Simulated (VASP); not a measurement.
# Counting the atoms in a cell of LiAg

LiAg, cubic, space group Pm3̄m (No. 221), a = 3.046 Å. The picture shows the structure after relaxing cell and atoms with LDA in VASP.

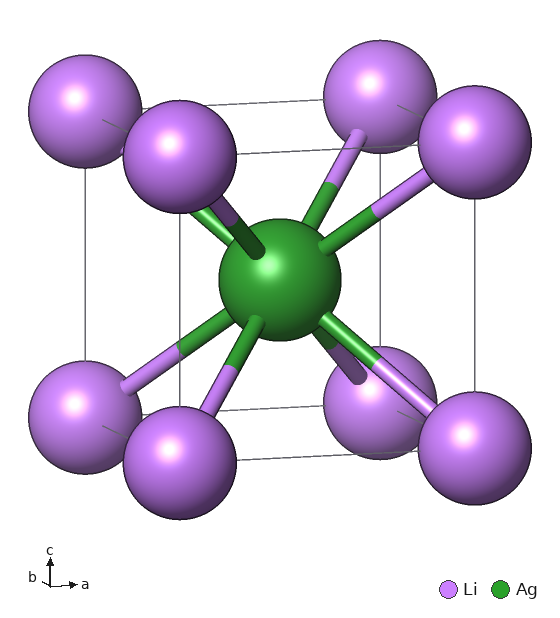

The picture shows more atoms than one cell owns: a corner is shared by eight cells, an edge by four and a face by two. That gives:

| element | place | drawn | share of each | atoms |
| --- | --- | --- | --- | --- |
| Li | at a corner | 8 | 1/8 | 1 |
| Ag | inside | 1 | 1 | 1 |

So the cell holds 1 Li and 1 Ag, which is one formula unit of LiAg.

Its volume is 28.26 Å³ and the atoms in it weigh 114.81 u, so the density is 114.81 × 1.6605 / 28.26 = 6.75 g/cm³.

Run time: 1.9 min on 4 MPI ranks of AMD EPYC 7571, shared host (VASP, cell relaxation, LDA, LiAg, 2 atoms, k-mesh 14×14×14, cutoff 650 eV).
